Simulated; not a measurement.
# X-ray emission from the valence band of GeSe

GeSe in the orthorhombic space group Pnma; a = 10.790 Å, b = 3.820 Å and c = 4.380 Å. Computed with LDA (a plane-wave cutoff of 1080 eV and 2 × 6 × 6 k-points); the density of states was taken on 4 × 12 × 10 k-points. Each emission line was made from the density of states around the emitting atom, broadened by 0.3 eV (Gaussian, full width) and by the core hole's lifetime, without transition matrix elements; energies count from the valence-band top, not from the core level.

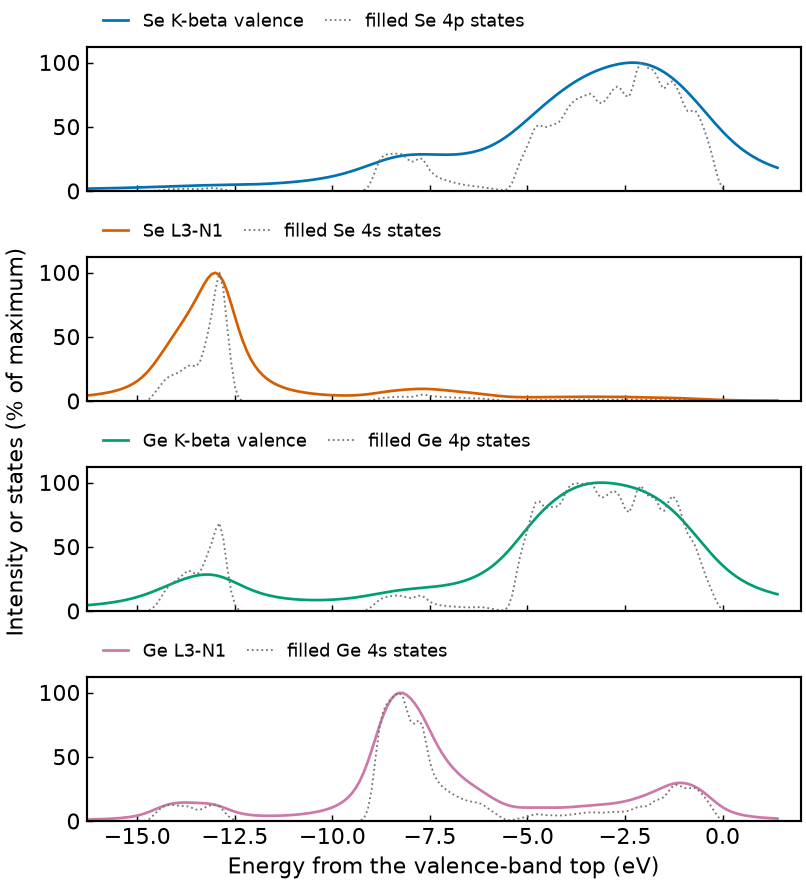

Maxima of at least 15 % of a line's height: Se K-beta valence at −2.3 eV; Se L3-N1 at −13.0 eV; Ge K-beta valence at −13.2 eV (29 %) and −3.1 eV (100 %); Ge L3-N1 at −8.3 eV (100 %) and −1.1 eV (30 %). Each line shows only some of the states around its own atom: Se K-beta valence the p states of Se; Se L3-N1 the s states of Se; Ge K-beta valence the p states of Ge; Ge L3-N1 the s states of Ge.

The run (SCF, bands and DOS, LDA, GeSe, 8 atoms, k-mesh 2×6×6, cutoff 1080 eV, dense mesh 4×12×10) took 1.7 min on 4 threads of Arm Neoverse V2, shared host.
